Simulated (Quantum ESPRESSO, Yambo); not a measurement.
# Beyond one shot: AlP (F-43m), part 2 of 2

How far does self-consistency move the gap of AlP (F-43m)?

Quantum ESPRESSO 7.5 and Yambo 5.3.0; PBE and many-body steps on it, plane waves. Known limits of the many-body steps: not at the basis limit; coarse k mesh.

So far. Step 5 (evGW0, cycle 1): Against G0W0 in Yambo (4×4×4 mesh, 174 bands, screening to 210.9 eV, Godby-Needs plasmon pole), the gap moves by +0.090 eV. Step 6 (evGW0, cycle 2): Against the cycle before, the gap moves by +0.009 eV.

## (7) evGW, cycle 1

This step: evGW on PBE, plane waves, norm-conserving pseudopotentials.

gw5.in reads:

```
HF_and_locXC
gw0
dyson
ppa
em1d
rim_cut
RandQpts= 1000000
RandGvec= 1 RL
EXXRLvcs= 36 Ry
VXCRLvcs= 144 Ry
Chimod= "HARTREE"
% BndsRnXp
 1 | 174 |
%
NGsBlkXp= 15.5 Ry
% LongDrXp
 1 | 1 | 1 |
%
% GbndRnge
 1 | 174 |
%
DysSolver= "n"
ExtendOut
PPAPntXp= 27.21138 eV
% QPkrange
 1 | 8 | 1 | 8 |
%
GfnQPdb= "E < ./gw2/ndb.QP"
XfnQPdb= "E < ./gw2/ndb.QP"
```

Started as:

```console
$ OMP_NUM_THREADS=1 mpirun -n 4 yambo -F gw5.in -J gw5 -C gw5 > gw5.log
```

Output:

```text
 Yambo, version 5.3.0

 [02] CORE Variables Setup
 =========================

  [... cell, symmetries and grids as in the set-up ...]

  [02.05] Energies & Occupations
  ==============================

  [X] === General ===
  [X] Electronic Temperature                        :  0.000000  0.000000 [eV K]
  [X] Bosonic    Temperature                        :  0.000000  0.000000 [eV K]
  [X] Finite Temperature mode                       : no
  [X] El. density                                   :  0.19520E+24 [cm-3]
[...]
Sx RL components                                 :  1037

   QP @ state[ 1 ] K range                          :   1   8
   QP @ state[ 1 ] b range                          :   1   8
   GF energies kind                                 : Perdew, Burke & Ernzerhof(X)+Perdew, Burke & Ernzerhof(C)+ E < ./gw2/ndb.QP + @E Fit
   GF WF`s kind                                     : Perdew, Burke & Ernzerhof(X)+Perdew, Burke & Ernzerhof(C)
   Xs energies kind                                 : Perdew, Burke & Ernzerhof(X)+Perdew, Burke & Ernzerhof(C)
   Xs WF`s kind                                     : Perdew, Burke & Ernzerhof(X)+Perdew, Burke & Ernzerhof(C)

 [15] Game Over & Game summary
```

Numbers from this step:

```
quasiparticle gap on the mesh                         : 2.632 eV
gap of the density functional on the mesh             : 1.588 eV
k of the valence top                                  : 0, 0, 0
k of the conduction bottom                            : 0, -0.5, -0.5
least direct quasiparticle gap on the computed points : 4.399 eV
```

Against G0W0 in Yambo (4×4×4 mesh, 174 bands, screening to 210.9 eV, Godby-Needs plasmon pole), the gap moves by +0.205 eV.

The program's own table gives 2.779 eV, which is too large where the input levels are shifted: this version takes Σc at the unshifted level E₀, yet steps from the shifted one. The value above is the Newton step from E₀, E₀ + Z(Σc + Σx − Vxc), rebuilt from the printed columns.

## (8) evGW, cycle 2

gw6.in, as its differences from gw5.in of step 7:

```diff
@@ -27,3 +27,3 @@
 %
-GfnQPdb= "E < ./gw2/ndb.QP"
-XfnQPdb= "E < ./gw2/ndb.QP"
+GfnQPdb= "E < ./gw5_fix/ndb.QP"
+XfnQPdb= "E < ./gw5_fix/ndb.QP"
```

Started as:

```console
$ OMP_NUM_THREADS=1 mpirun -n 4 yambo -F gw6.in -J gw6 -C gw6 > gw6.log
```

Output:

```text
 Yambo, version 5.3.0

 [02] CORE Variables Setup
 =========================

  [... cell, symmetries and grids as in the set-up ...]

  [02.05] Energies & Occupations
  ==============================

  [X] === General ===
  [X] Electronic Temperature                        :  0.000000  0.000000 [eV K]
  [X] Bosonic    Temperature                        :  0.000000  0.000000 [eV K]
  [X] Finite Temperature mode                       : no
  [X] El. density                                   :  0.19520E+24 [cm-3]
[...]
Sx RL components                                 :  1037

   QP @ state[ 1 ] K range                          :   1   8
   QP @ state[ 1 ] b range                          :   1   8
   GF energies kind                                 : Perdew, Burke & Ernzerhof(X)+Perdew, Burke & Ernzerhof(C)+ E < ./gw2/ndb.QP + @E Fit+ E < ./gw5_fix/
   GF WF`s kind                                     : Perdew, Burke & Ernzerhof(X)+Perdew, Burke & Ernzerhof(C)
   Xs energies kind                                 : Perdew, Burke & Ernzerhof(X)+Perdew, Burke & Ernzerhof(C)
   Xs WF`s kind                                     : Perdew, Burke & Ernzerhof(X)+Perdew, Burke & Ernzerhof(C)

 [15] Game Over & Game summary
```

This step gave:

- quasiparticle gap on the mesh: 2.683 eV
- gap of the density functional on the mesh: 1.588 eV
- k of the valence top: 0, 0, 0
- k of the conduction bottom: 0, -0.5, -0.5
- least direct quasiparticle gap on the computed points: 4.469 eV

Against the cycle before, the gap moves by +0.051 eV.

The program's own table gives 2.860 eV, which is too large where the input levels are shifted: this version takes Σc at the unshifted level E₀, yet steps from the shifted one. The value above is the Newton step from E₀, E₀ + Z(Σc + Σx − Vxc), rebuilt from the printed columns.

## (9) evGW, cycle 3

gw7.in, as its differences from gw6.in of step 8:

```diff
@@ -27,3 +27,3 @@
 %
-GfnQPdb= "E < ./gw5_fix/ndb.QP"
-XfnQPdb= "E < ./gw5_fix/ndb.QP"
+GfnQPdb= "E < ./gw6_fix/ndb.QP"
+XfnQPdb= "E < ./gw6_fix/ndb.QP"
```

Started as:

```console
$ OMP_NUM_THREADS=1 mpirun -n 4 yambo -F gw7.in -J gw7 -C gw7 > gw7.log
```

Output:

```text
 Yambo, version 5.3.0

 [02] CORE Variables Setup
 =========================

  [... cell, symmetries and grids as in the set-up ...]

  [02.05] Energies & Occupations
  ==============================

  [X] === General ===
  [X] Electronic Temperature                        :  0.000000  0.000000 [eV K]
  [X] Bosonic    Temperature                        :  0.000000  0.000000 [eV K]
  [X] Finite Temperature mode                       : no
  [X] El. density                                   :  0.19520E+24 [cm-3]
[...]
Sx RL components                                 :  1037

   QP @ state[ 1 ] K range                          :   1   8
   QP @ state[ 1 ] b range                          :   1   8
   GF energies kind                                 : Perdew, Burke & Ernzerhof(X)+Perdew, Burke & Ernzerhof(C)+ E < ./gw2/ndb.QP + @E Fit+ E < ./gw5_fix/
   GF WF`s kind                                     : Perdew, Burke & Ernzerhof(X)+Perdew, Burke & Ernzerhof(C)
   Xs energies kind                                 : Perdew, Burke & Ernzerhof(X)+Perdew, Burke & Ernzerhof(C)
   Xs WF`s kind                                     : Perdew, Burke & Ernzerhof(X)+Perdew, Burke & Ernzerhof(C)

 [15] Game Over & Game summary
```

Numbers from this step:

```yaml
quasiparticle_gap_on_the_mesh: 2.700 eV
gap_of_the_density_functional_on_the_mesh: 1.588 eV
k_of_the_valence_top: 0, 0, 0
k_of_the_conduction_bottom: 0, -0.5, -0.5
least_direct_quasiparticle_gap_on_the_computed_points: 4.489 eV
```

Against the cycle before, the gap moves by +0.016 eV.

The program's own table gives 2.884 eV, which is too large where the input levels are shifted: this version takes Σc at the unshifted level E₀, yet steps from the shifted one. The value above is the Newton step from E₀, E₀ + Z(Σc + Σx − Vxc), rebuilt from the printed columns.

## (10) evGW, cycle 4

gw8.in, as its differences from gw7.in of step 9:

```diff
@@ -27,3 +27,3 @@
 %
-GfnQPdb= "E < ./gw6_fix/ndb.QP"
-XfnQPdb= "E < ./gw6_fix/ndb.QP"
+GfnQPdb= "E < ./gw7_fix/ndb.QP"
+XfnQPdb= "E < ./gw7_fix/ndb.QP"
```

Started as:

```console
$ OMP_NUM_THREADS=1 mpirun -n 4 yambo -F gw8.in -J gw8 -C gw8 > gw8.log
```

Output:

```text
 Yambo, version 5.3.0

 [02] CORE Variables Setup
 =========================

  [... cell, symmetries and grids as in the set-up ...]

  [02.05] Energies & Occupations
  ==============================

  [X] === General ===
  [X] Electronic Temperature                        :  0.000000  0.000000 [eV K]
  [X] Bosonic    Temperature                        :  0.000000  0.000000 [eV K]
  [X] Finite Temperature mode                       : no
  [X] El. density                                   :  0.19520E+24 [cm-3]
[...]
Sx RL components                                 :  1037

   QP @ state[ 1 ] K range                          :   1   8
   QP @ state[ 1 ] b range                          :   1   8
   GF energies kind                                 : Perdew, Burke & Ernzerhof(X)+Perdew, Burke & Ernzerhof(C)+ E < ./gw2/ndb.QP + @E Fit+ E < ./gw5_fix/
   GF WF`s kind                                     : Perdew, Burke & Ernzerhof(X)+Perdew, Burke & Ernzerhof(C)
   Xs energies kind                                 : Perdew, Burke & Ernzerhof(X)+Perdew, Burke & Ernzerhof(C)
   Xs WF`s kind                                     : Perdew, Burke & Ernzerhof(X)+Perdew, Burke & Ernzerhof(C)

 [15] Game Over & Game summary
```

This step gave:

```yaml
quasiparticle_gap_on_the_mesh: 2.705 eV
gap_of_the_density_functional_on_the_mesh: 1.588 eV
k_of_the_valence_top: 0, 0, 0
k_of_the_conduction_bottom: 0, -0.5, -0.5
least_direct_quasiparticle_gap_on_the_computed_points: 4.496 eV
```

Against the cycle before, the gap moves by +0.005 eV.

The program's own table gives 2.891 eV, which is too large where the input levels are shifted: this version takes Σc at the unshifted level E₀, yet steps from the shifted one. The value above is the Newton step from E₀, E₀ + Z(Σc + Σx − Vxc), rebuilt from the printed columns.

## (11) Side by side

```csv
run,mesh,bands,screening cutoff (eV),DFT gap (eV),gap on the mesh (eV),direct (eV)
G0W0,4×4×4,174,210.9,1.588,2.427,4.153
"evGW0, cycle 1",4×4×4,174,210.9,1.588,2.516,4.266
"evGW0, cycle 2",4×4×4,174,210.9,1.588,2.525,4.280
"evGW, cycle 1",4×4×4,174,210.9,1.588,2.632,4.399
"evGW, cycle 2",4×4×4,174,210.9,1.588,2.683,4.469
"evGW, cycle 3",4×4×4,174,210.9,1.588,2.700,4.489
"evGW, cycle 4",4×4×4,174,210.9,1.588,2.705,4.496
```

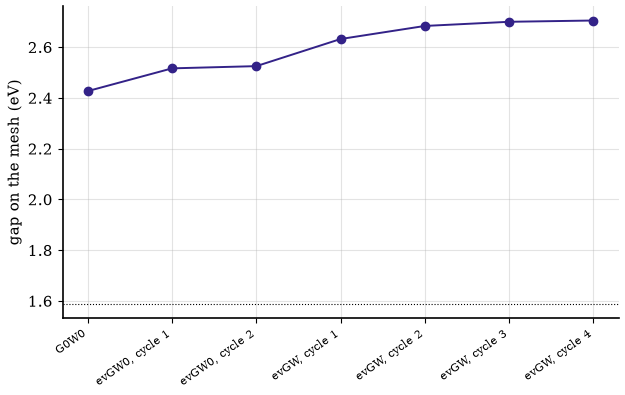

The gap through the cycles; the dotted line is the starting gap.

## (12) What came out

| Item | Value |
| --- | --- |
| G0W0 | 2.427 eV |
| evGW0, cycle 1 | 2.516 eV |
| evGW0, cycle 2 | 2.525 eV |
| evGW, cycle 1 | 2.632 eV |
| evGW, cycle 2 | 2.683 eV |
| evGW, cycle 3 | 2.700 eV |
| evGW, cycle 4 | 2.705 eV |
| known limits | not at the basis limit; coarse k mesh |

In words: evGW0 ends at 2.53 eV, +0.10 eV from G0W0, after 2 cycles; the last moved the gap by 0.009 eV. evGW ends at 2.70 eV, +0.28 eV from G0W0, after 4 cycles; the last moved the gap by 0.005 eV. Bands and cutoff are finite, so the gap is not at the basis limit. The miss can reach some tenths of an eV and take either sign; the mesh is an error of its own. The 4×4×4 mesh is coarse for this cell, which bears on the long-range parts of exchange and screening.

[Paths, hosts, dates, memory and timing lines, banners, echoed tables and standing remarks are left out of the program output.]

[Logs are printed without paths, hosts, clocks, repeated set-up lines and the standing remarks that a program may print on its own settings, such as how far it seeks lower states.]

[Runs of the session that timed out or met a known fault of the program may be left out.]

[Hosts, paths, dates, database ids (printed as entryN), source tags and the programs' standing remarks are cut or masked in the printed files.]
